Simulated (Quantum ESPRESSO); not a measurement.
# Neighbours in Ga₂CoO₄, shell by shell

Ga₂CoO₄ in the cubic space group Fd3̄m, a = 8.356 Å. This is the relaxed structure, by PBEsol+U in Quantum ESPRESSO.

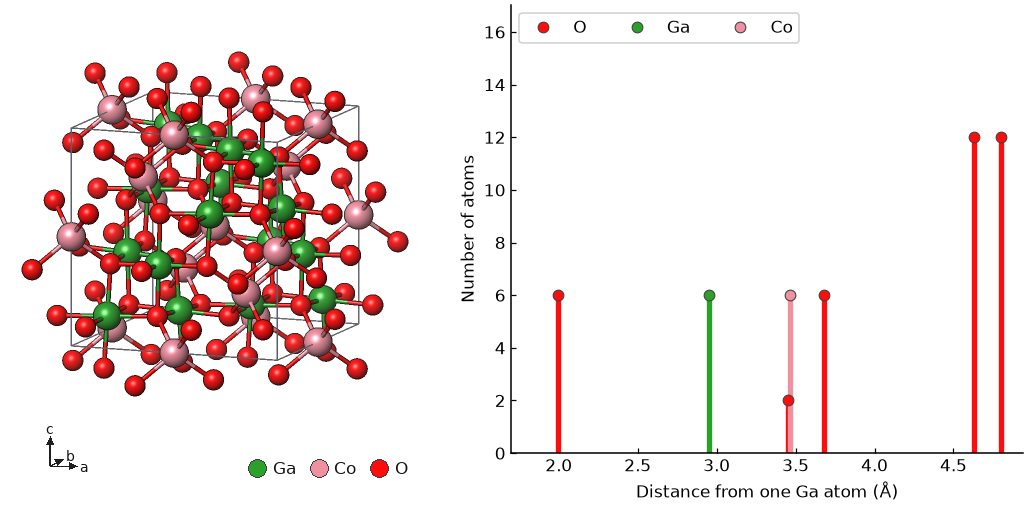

Counting outward from one Ga, the atoms come in shells: 6 O at 2.00 Å, 6 Ga at 2.95 Å, 2 O at 3.45 Å and 6 Co at 3.46 Å. A pair distribution function has its peaks at these distances, each broadened by the atoms' motion. The nearest other Ga atoms lie 2.95 Å away, 1.48 times as far as the first shell.

| distance (Å) | element | atoms |
| --- | --- | --- |
| 1.998 | O | 6 |
| 2.954 | Ga | 6 |
| 3.452 | O | 2 |
| 3.464 | Co | 6 |
| 3.677 | O | 6 |
| 4.631 | O | 12 |
| 4.801 | O | 12 |

Cost of the run (Quantum ESPRESSO's pw.x, cell relaxation, PBEsol+U, spin-polarised, Ga2CoO4, 14 atoms, k-mesh 4×4×4, cutoff 612.3 eV): 6.6 min of wall time on 4 MPI ranks of Arm Neoverse V1, shared host.

[This study's Quantum ESPRESSO runs used version 7.5.]
